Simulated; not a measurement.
# Run report: CuO, geometry relaxation (part 1 of 3)

- system: CuO (C2/c, 4 atoms in the cell)
- method: DFT PBE, scalar-relativistic, plane waves, PAW, spin-polarised

The structure derives from an entry of the Crystallography Open Database. Figures and captions count atoms from 1; the log counts them from 0 in places.

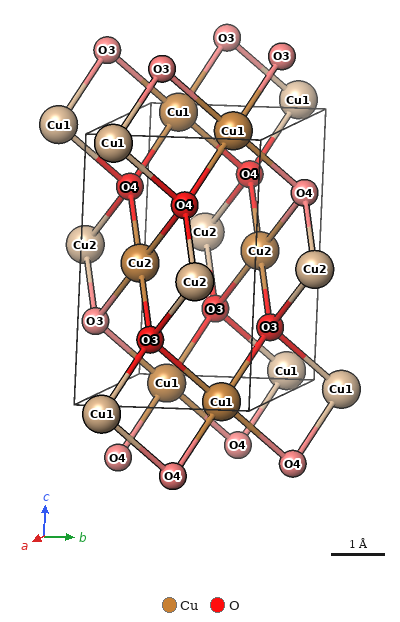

Figure 1. The structure as given in the input (ball-and-stick view of the cell 2 times as large as that of the calculation, set on its symmetry axes, seen slightly off an axis; neighbours outside the cell are drawn fainter; atoms are numbered from 1 in the order of the input). Near neighbours in the crystal (not all of them lie inside the picture): Cu has 4 O at 1.95 to 1.96 Å; O has 4 Cu at 1.95 to 1.96 Å.

**Input file**
```yaml
crystal:
  lattice:
    - [2.34185, -1.7113, 0.0]
    - [2.34185, 1.7113, 0.0]
    - [-0.8500274268, 0.0, 5.0578693947]
  atoms:
    - { symbol: Cu, position: [0.0, 0.5, 0.0], spin: 1.0 }
    - { symbol: Cu, position: [0.5, 0.0, 0.5], spin: 1.0 }
    - { symbol: O, position: [0.5816, 0.4184, 0.25] }
    - { symbol: O, position: [0.4184, 0.5816, 0.75] }
basis:
  ecutwfc: 420
  ecutrho_ratio: 4
kpoints:
  mp_grid: { grid: [12, 12, 8] }
hamiltonian:
  xc: pbe
  pseudopotentials: { kind: paw, frozen_core: stored }
scf:
  occupations: { method: gaussian, width: 0.05 }
output:
  forces: true
  stress: true
  eigenvalues: true
  populations: true
magnetization:
  spin_polarized: true
relax:
  f_tol: 0.01
  max_steps: 60
  cell: { stress_tol: 0.04 }
```

Hardware: 2 threads of Intel Xeon @ 2.50GHz (Skylake/Cascade Lake), 12 GiB of memory available, shared host.

Launch command:
```bash
dft run input.yaml --threads 2 --pin off --max-ram 5120MiB --backend cpu --events-out ev --progress --plain --runs-dir out
```

**What the program printed**
```
Engine: dft, x86_64-unknown-linux-gnu
Pseudopotentials: kind: paw
Pseudopotential: Cu, paw, valence charge 19, recommended cutoff 420 eV (normal), Cu.paw
Pseudopotential: O, paw, valence charge 6, recommended cutoff 420 eV (normal), O.paw
Functional definition: PBE
  parameter kappa = 0.804
  parameter beta = 0.06672455060314922
  exchange = pbe_x(kappa = kappa, mu = beta*pi^2/3)
  correlation = pbe_c(beta = beta)
Crystal: 4 atoms, lattice volume = 40.540 Å³
Basis set: ecut = 420 eV, 787 PW (Γ), exchange–correlation on 40×40×72 points (8 copies of the dense FFT grid, shifted against one another)
Bands: 32, of which v1, the nominal top of the filled ones, is band 25 counted from 1 (24 counted from 0)
Symmetry: 4 space group operations
Space group: C2/c (ITA 15), of the structure as read, at distance tolerance 3.4e-5 Å
Magnetic group: BNS 15.85 (UNI 92), of the structure as read, at distance tolerance 3.4e-5 Å
k-points: 320 of 1152
Non-local potential: Cu, projectors of the file, l = 0: 3, l = 1: 2, l = 2: 3, l = 3: 1
Non-local potential: O, projectors of the file, l = 0: 2, l = 1: 2, l = 2: 1
PAW form: soft (Blöchl's): semilocal exchange-correlation on the pseudo side does not see the compensation charge
PAW one-centre angular grid: Cu, 590 points (default); XC on 64 Gauss nodes
PAW one-centre angular grid: O, 110 points (default); XC on 64 Gauss nodes
Initial density: superposition of atomic densities (chi_scale 0.1, normalization cell, long waves kept (reshape's long-wave potential 0.00 eV rms))
Starting moments: Σ|m| = 2 μB on 2 of 4 sites
Initial wavefunctions: pseudopotential atomic-orbital guess
Functional: x = pbe(κ = 0.804, μ = 0.2195149727645171), c = pbe(β = 0.06672455060314922)
iter 1 solved again at ethr=5.70e-4 eV; its pass at ethr=3.10e-3 eV (dr2=2.85e-1 eV) is discarded
SCF iter   1: F=—  HF=-14381.771234 eV  |F-HF|=—  |Δ(HF+E_count)|=         —  Δρ=8.49e-2 (↑8.37e-2 ↓8.49e-2)  dr2=2.86e-1  dr2_m=2.36e0  M=0.588 μB ∫|m|=0.636 μB  β_m=0.30  ethr=5.70e-4  ⟨swp⟩=1.1  Hψ=98408  notcnv=0
preconditioner: auto → Kerker (q_TF=auto, 2.825 Å⁻¹)  [metal: Δε(μ)=0.000 eV  Ē_g=13.359 eV  σ=0.050 eV  W_gap=0.00  n_scr=20 (ndim 8)  ℏωp=34.0 eV  f_vac=0.000  D(μ)=2.25/eV (n_scr^D=20)]
spin=Collinear: Kerker preconditioning applied to the charge; magnetization (m = ρ↑ − ρ↓) channel mixes plain (no charge-response kernel on spin).
SCF iter   2: F=—  HF=-14382.012132 eV  |F-HF|=—  |Δ(HF+E_count)|=   2.41e-1  Δρ=6.78e-2 (↑6.78e-2 ↓5.44e-2)  dr2=1.79e-1  dr2_m=1.23e0  M=0.569 μB ∫|m|=0.615 μB  β_m=0.30  ethr=5.70e-4  ⟨swp⟩=2.3  Hψ=28108  notcnv=0
SCF iter   3: F=—  HF=-14382.163087 eV  |F-HF|=—  |Δ(HF+E_count)|=   1.51e-1  Δρ=5.16e-2 (↑5.16e-2 ↓4.04e-2)  dr2=1.07e-1  dr2_m=7.05e-1  M=0.519 μB ∫|m|=0.562 μB  β_m=0.30  ethr=3.57e-4  ⟨swp⟩=2.0  Hψ=27917  notcnv=0  defer=622
SCF iter   4: F=—  HF=-14382.294685 eV  |F-HF|=—  |Δ(HF+E_count)|=   1.32e-1  Δρ=3.63e-2 (↑3.63e-2 ↓2.80e-2)  dr2=2.99e-2  dr2_m=3.82e-1  M=0.495 μB ∫|m|=0.536 μB  β_m=0.30  ethr=2.13e-4  ⟨swp⟩=2.1  Hψ=32837  notcnv=0  defer=901
SCF iter   5: F=—  HF=-14382.309804 eV  |F-HF|=—  |Δ(HF+E_count)|=   1.51e-2  Δρ=2.64e-2 (↑2.64e-2 ↓2.42e-2)  dr2=4.11e-3  dr2_m=2.37e-1  M=0.450 μB ∫|m|=0.487 μB  β_m=0.30  ethr=5.98e-5  ⟨swp⟩=1.6  Hψ=26205  notcnv=0  defer=1115
SCF iter   6: F=—  HF=-14382.323757 eV  |F-HF|=—  |Δ(HF+E_count)|=   1.40e-2  Δρ=2.05e-2 (↑1.94e-2 ↓2.05e-2)  dr2=2.52e-4  dr2_m=1.48e-1  M=0.414 μB ∫|m|=0.448 μB  β_m=0.30  ethr=8.21e-6  ⟨swp⟩=2.0  Hψ=37196  notcnv=0  defer=1121
SCF iter   7: F=—  HF=-14382.332579 eV  |F-HF|=—  |Δ(HF+E_count)|=   8.82e-3  Δρ=1.71e-2 (↑1.46e-2 ↓1.71e-2)  dr2=1.60e-3  dr2_m=9.34e-2  M=0.383 μB ∫|m|=0.414 μB  β_m=0.30  ethr=5.04e-7  ⟨swp⟩=2.1  Hψ=32703  notcnv=0  defer=1121
SCF iter   8: F=—  HF=-14382.337623 eV  |F-HF|=—  |Δ(HF+E_count)|=   5.04e-3  Δρ=1.35e-2 (↑1.18e-2 ↓1.35e-2)  dr2=7.44e-4  dr2_m=5.94e-2  M=0.356 μB ∫|m|=0.385 μB  β_m=0.30  ethr=5.04e-7  ⟨swp⟩=2.1  Hψ=29096  notcnv=0  defer=1121
SCF iter   9: F=—  HF=-14382.341209 eV  |F-HF|=—  |Δ(HF+E_count)|=   3.59e-3  Δρ=1.09e-2 (↑9.64e-3 ↓1.09e-2)  dr2=4.74e-4  dr2_m=3.92e-2  M=0.330 μB ∫|m|=0.357 μB  β_m=0.30  ethr=5.04e-7  ⟨swp⟩=2.1  Hψ=27922  notcnv=0  defer=1124
Mixer restart at iter 9: flushing history
spin-set hold released at iteration 9 (site moments contracting): the magnetisation degrees of freedom join the quasi-Newton model from the next iteration; the mixer history was flushed
SCF iter  10: F=—  HF=-14382.343564 eV  |F-HF|=—  |Δ(HF+E_count)|=   2.36e-3  Δρ=9.01e-3 (↑7.96e-3 ↓9.01e-3)  dr2=3.53e-4  dr2_m=2.67e-2  M=0.306 μB ∫|m|=0.332 μB  β_m=0.46  ethr=5.04e-7  ⟨swp⟩=2.0  Hψ=25427  notcnv=0  defer=1125
SCF iter  11: F=—  HF=-14382.349168 eV  |F-HF|=—  |Δ(HF+E_count)|=   5.60e-3  Δρ=3.65e-3 (↑3.65e-3 ↓3.23e-3)  dr2=6.42e-5  dr2_m=4.38e-3  M=0.209 μB ∫|m|=0.227 μB  β_m=0.82  ethr=5.04e-7  ⟨swp⟩=2.0  Hψ=35941  notcnv=0  defer=1125
SCF iter  12: F=—  HF=-14382.352088 eV  |F-HF|=—  |Δ(HF+E_count)|=   2.92e-3  Δρ=2.17e-3 (↑1.25e-3 ↓2.17e-3)  dr2=1.47e-3  dr2_m=5.89e-4  M=0.110 μB ∫|m|=0.119 μB  β_m=0.75  ethr=1.28e-7  ⟨swp⟩=2.5  Hψ=38900  notcnv=0  defer=1125
SCF iter  13: F=—  HF=-14382.352153 eV  |F-HF|=—  |Δ(HF+E_count)|=   6.51e-5  Δρ=1.75e-3 (↑1.75e-3 ↓1.12e-3)  dr2=1.25e-3  dr2_m=3.28e-4  M=0.092 μB ∫|m|=0.099 μB  β_m=0.71  ethr=1.28e-7  ⟨swp⟩=3.0  Hψ=42250  notcnv=0  defer=1122
SCF iter  14: F=—  HF=-14382.352357 eV  |F-HF|=—  |Δ(HF+E_count)|=   2.04e-4  Δρ=4.48e-4 (↑4.48e-4 ↓3.80e-4)  dr2=6.00e-5  dr2_m=4.49e-5  M=0.033 μB ∫|m|=0.036 μB  β_m=0.85  ethr=1.28e-7  ⟨swp⟩=2.0  Hψ=36509  notcnv=0  defer=1157
SCF iter  15: F=—  HF=-14382.352396 eV  |F-HF|=—  |Δ(HF+E_count)|=   3.96e-5  Δρ=1.83e-4 (↑1.30e-4 ↓1.83e-4)  dr2=5.96e-6  dr2_m=6.99e-6  M=0.012 μB ∫|m|=0.013 μB  β_m=0.93  ethr=1.20e-7  ⟨swp⟩=2.0  Hψ=32869  notcnv=0  defer=1164
SCF iter  16: F=—  HF=-14382.352405 eV  |F-HF|=—  |Δ(HF+E_count)|=   8.46e-6  Δρ=4.32e-5 (↑3.47e-5 ↓4.32e-5)  dr2=8.88e-8  dr2_m=5.03e-7  M=0.003 μB ∫|m|=0.003 μB  β_m=0.85  ethr=2.00e-10  ⟨swp⟩=7.1  Hψ=99310  notcnv=0
SCF iter  17: F=—  HF=-14382.352405 eV  |F-HF|=—  |Δ(HF+E_count)|=   5.30e-7  Δρ=2.15e-5 (↑2.15e-5 ↓1.64e-5)  dr2=2.59e-7  dr2_m=3.35e-8  M=0.000 μB ∫|m|=0.000 μB  β_m=0.92  ethr=1.78e-10  ⟨swp⟩=5.0  Hψ=85045  notcnv=0
SCF iter  18: F=—  HF=-14382.352405 eV  |F-HF|=—  |Δ(HF+E_count)|=   2.32e-8  Δρ=5.00e-6 (↑5.00e-6 ↓4.87e-6)  dr2=2.49e-8  dr2_m=2.06e-9  M=-0.000 μB ∫|m|=0.000 μB  β_m=0.91  ethr=1.78e-10  ⟨swp⟩=2.1  Hψ=65660  notcnv=0
SCF iter  19: F=—  HF=-14382.352405 eV  |F-HF|=—  |Δ(HF+E_count)|=  8.57e-10  Δρ=1.90e-6 (↑1.48e-6 ↓1.90e-6)  dr2=2.68e-9  dr2_m=2.62e-10  M=-0.000 μB ∫|m|=0.000 μB  β_m=0.84  ethr=4.99e-11  ⟨swp⟩=3.0  Hψ=52395  notcnv=0
SCF iter  20: F=-14382.352405 eV  HF=-14382.352405 eV  |F-HF|=1.49e-10  |Δ(HF+E_count)|=  2.62e-10  Δρ=5.67e-7 (↑5.49e-7 ↓5.67e-7)  dr2=3.18e-10  dr2_m=3.10e-11  M=-0.000 μB ∫|m|=0.000 μB  ethr=5.36e-12  ⟨swp⟩=2.4  Hψ=40209  notcnv=0
WARN: the starting moments were not kept: the SCF closed with an absolute magnetisation of 2.2e-5 μB, where they sum to 2 μB in size (2 sites). That is at most 0.1 of that sum. Measured as dr2_m measures the in/out step, that magnetisation stands 3.5e-10 eV from none, at or under the dr2_threshold of 1.0e-7 eV: it is no larger than a step whose dr2_m would equal this threshold. The system may hold no moment; this SCF shows only that its start led to no more than that. To try another start: raise the starting moments (crystal.atoms[].spin, magnetization.per_species, magnetization.initial_magnetization, or on a non-collinear deck that types none of these the spinor_matrix: blocks that start its atoms; where the total moment is fixed, keep their sum and leave initial_magnetization as it is; typed ones take the place of any that the run laid by itself, positive ones on a crystal's lanthanoids without a Hubbard term where scf.initial_density.shell_occupations: [] is typed) or, if the notice of its spin-set hold's release reads "site moments contracting" or "site moments show no strong build", lengthen the hold (scf.mixing.spin_hold: { on: { confirm: 4 } }). Each may lead to a state that holds a moment. A second SCF, from the converged charge density, with the starting moments and any scf.initial_density.shell_occupations laid on it anew, would have followed, and was not run: the deck does not ask for one (magnetization.retry_lost_moments is false, the default). To let it run, set magnetization.retry_lost_moments: true and run the deck again, where that key's refused combinations let it; where memory then withholds it, that run's warning says so.
SCF 1 converged in 20 iterations: F = -14382.352405 eV  dr2 = 3.18e-10
  greatest PAW one-centre occupation: 1.000 electrons in one spin orbital (limit 2), on the Cu atom at site 1 (counted from 0), in its partial waves of l = 0
relax step   1: F+E_penalty+E_count = -14382.35240528 eV  Δ(F+E_penalty+E_count) = +0.000e0 eV  max|allowed force component| = 2.630e-1 eV/Å  Δτ_max = 0.0000 Å  P = +5.712 GPa  Ω = 40.540 Å³  (20 SCF iters, dr2 threshold 1.00e-7 eV, accepted)
Crystal: 4 atoms, lattice volume = 41.890 Å³
Basis set: ecut = 420 eV, 815 PW (Γ), exchange–correlation on 40×40×72 points (8 copies of the dense FFT grid, shifted against one another)
Initial density: handed on by an earlier stage of this run
Starting moments: Σ|m| = 2 μB on 2 of 4 sites; this step starts from the density that it was given
Initial wavefunctions: those handed on with the density
iter 1 solved again at ethr=1.24e-5 eV; its pass at ethr=3.10e-3 eV (dr2=6.22e-3 eV) is discarded
SCF iter   1: F=—  HF=-14382.404473 eV  |F-HF|=—  |Δ(HF+E_count)|=         —  Δρ=4.55e-3 (↑4.55e-3 ↓3.69e-3)  dr2=6.48e-3  dr2_m=3.36e-3  M=-0.004 μB ∫|m|=0.005 μB  β_m=0.30  ethr=1.24e-5  ⟨swp⟩=2.0  Hψ=112755  notcnv=0
preconditioner: auto → Kerker (q_TF=auto, 2.810 Å⁻¹)  [metal: Δε(μ)=0.002 eV  Ē_g=13.061 eV  σ=0.050 eV  W_gap=0.02  n_scr=20 (ndim 8)  ℏωp=33.5 eV  f_vac=0.006  D(μ)=2.54/eV (n_scr^D=26)]
spin=Collinear: Kerker preconditioning applied to the charge; magnetization (m = ρ↑ − ρ↓) channel mixes plain (no charge-response kernel on spin).
SCF iter   2: F=—  HF=-14382.404734 eV  |F-HF|=—  |Δ(HF+E_count)|=   2.60e-4  Δρ=2.71e-3 (↑2.55e-3 ↓2.71e-3)  dr2=1.25e-3  dr2_m=1.67e-3  M=-0.004 μB ∫|m|=0.004 μB  β_m=0.44  ethr=1.24e-5  ⟨swp⟩=2.8  Hψ=27546  notcnv=0
SCF iter   3: F=—  HF=-14382.405582 eV  |F-HF|=—  |Δ(HF+E_count)|=   8.48e-4  Δρ=1.49e-3 (↑1.49e-3 ↓1.20e-3)  dr2=7.41e-4  dr2_m=3.45e-4  M=-0.003 μB ∫|m|=0.003 μB  β_m=0.48  ethr=2.49e-6  ⟨swp⟩=2.1  Hψ=30082  notcnv=0
SCF iter   4: F=—  HF=-14382.405802 eV  |F-HF|=—  |Δ(HF+E_count)|=   2.20e-4  Δρ=3.41e-4 (↑2.98e-4 ↓3.41e-4)  dr2=9.62e-5  dr2_m=2.31e-6  M=-0.002 μB ∫|m|=0.002 μB  β_m=0.67  ethr=1.48e-6  ⟨swp⟩=2.4  Hψ=30246  notcnv=0
SCF iter   5: F=—  HF=-14382.405823 eV  |F-HF|=—  |Δ(HF+E_count)|=   2.09e-5  Δρ=1.22e-4 (↑1.10e-4 ↓1.22e-4)  dr2=1.79e-5  dr2_m=6.99e-8  M=-0.001 μB ∫|m|=0.002 μB  β_m=0.79  ethr=1.92e-7  ⟨swp⟩=2.4  Hψ=31159  notcnv=0
SCF iter   6: F=—  HF=-14382.405822 eV  |F-HF|=—  |Δ(HF+E_count)|=   3.53e-7  Δρ=4.09e-5 (↑4.09e-5 ↓3.02e-5)  dr2=1.41e-6  dr2_m=4.50e-8  M=-0.001 μB ∫|m|=0.001 μB  β_m=0.89  ethr=3.57e-8  ⟨swp⟩=2.1  Hψ=31200  notcnv=0
SCF iter   7: F=—  HF=-14382.405823 eV  |F-HF|=—  |Δ(HF+E_count)|=   7.41e-7  Δρ=3.05e-5 (↑3.05e-5 ↓1.80e-5)  dr2=6.98e-7  dr2_m=3.08e-8  M=-0.001 μB ∫|m|=0.001 μB  β_m=0.95  ethr=8.00e-10  ⟨swp⟩=5.0  Hψ=76102  notcnv=0
iter 8 did not close the SCF: its close was put off for a magnetic moment that had not settled (scf_convergence_deferred on its scf_iter line)
SCF iter   8: F=-14382.405823 eV  HF=-14382.405823 eV  |F-HF|=6.00e-9  |Δ(HF+E_count)|=   2.70e-8  Δρ=9.88e-6 (↑5.70e-6 ↓9.88e-6)  dr2=1.94e-8  dr2_m=1.78e-8  M=-0.001 μB ∫|m|=0.001 μB  β_m=0.97  ethr=8.00e-10  ⟨swp⟩=4.1  Hψ=67645  notcnv=0
iter 9 did not close the SCF: its close was put off for a magnetic moment that had not settled (scf_convergence_deferred on its scf_iter line)
SCF iter   9: F=-14382.405823 eV  HF=-14382.405823 eV  |F-HF|=2.09e-10  |Δ(HF+E_count)|=   1.59e-8  Δρ=6.39e-6 (↑4.99e-6 ↓6.39e-6)  dr2=3.39e-9  dr2_m=1.16e-8  M=-0.001 μB ∫|m|=0.001 μB  β_m=0.99  ethr=3.89e-11  ⟨swp⟩=1.4  Hψ=57250  notcnv=0
iter 10 did not close the SCF: its close was put off for a magnetic moment that had not settled (scf_convergence_deferred on its scf_iter line)
SCF iter  10: F=-14382.405823 eV  HF=-14382.405823 eV  |F-HF|=7.28e-10  |Δ(HF+E_count)|=   1.02e-8  Δρ=3.70e-6 (↑3.70e-6 ↓2.49e-6)  dr2=1.77e-9  dr2_m=3.15e-9  M=-0.000 μB ∫|m|=0.000 μB  β_m=0.99  ethr=6.77e-12  ⟨swp⟩=1.4  Hψ=57264  notcnv=0
iter 11 did not close the SCF: its close was put off for a magnetic moment that had not settled (scf_convergence_deferred on its scf_iter line)
SCF iter  11: F=-14382.405823 eV  HF=-14382.405823 eV  |F-HF|=6.91e-11  |Δ(HF+E_count)|=   4.26e-9  Δρ=1.44e-6 (↑8.76e-7 ↓1.44e-6)  dr2=7.64e-10  dr2_m=2.92e-10  M=-0.000 μB ∫|m|=0.000 μB  β_m=1.00  ethr=3.54e-12  ⟨swp⟩=1.2  Hψ=57174  notcnv=0
SCF iter  12: F=-14382.405823 eV  HF=-14382.405823 eV  |F-HF|=3.09e-11  |Δ(HF+E_count)|=  7.48e-10  Δρ=4.42e-7 (↑3.30e-7 ↓4.42e-7)  dr2=1.42e-10  dr2_m=7.60e-12  M=-0.000 μB ∫|m|=0.000 μB  ethr=1.53e-12  ⟨swp⟩=1.0  Hψ=55808  notcnv=0
the starting moments were not kept: the SCF closed with an absolute magnetisation of 1.5e-5 μB, where they sum to 2 μB in size (2 sites). That is at most 0.1 of that sum. Measured as dr2_m measures the in/out step, that magnetisation stands 1.8e-10 eV from none, at or under the dr2_threshold of 4.0e-7 eV: it is no larger than a step whose dr2_m would equal this threshold.
SCF 2 converged in 12 iterations: F = -14382.405823 eV  dr2 = 1.42e-10
```

The PBE cell relaxation behind this (4 atoms in its input) took 11 min of wall time on 2 threads of Intel Xeon Platinum 8259CL (Skylake/Cascade Lake). The machine was shared with other jobs. The program was a development build.
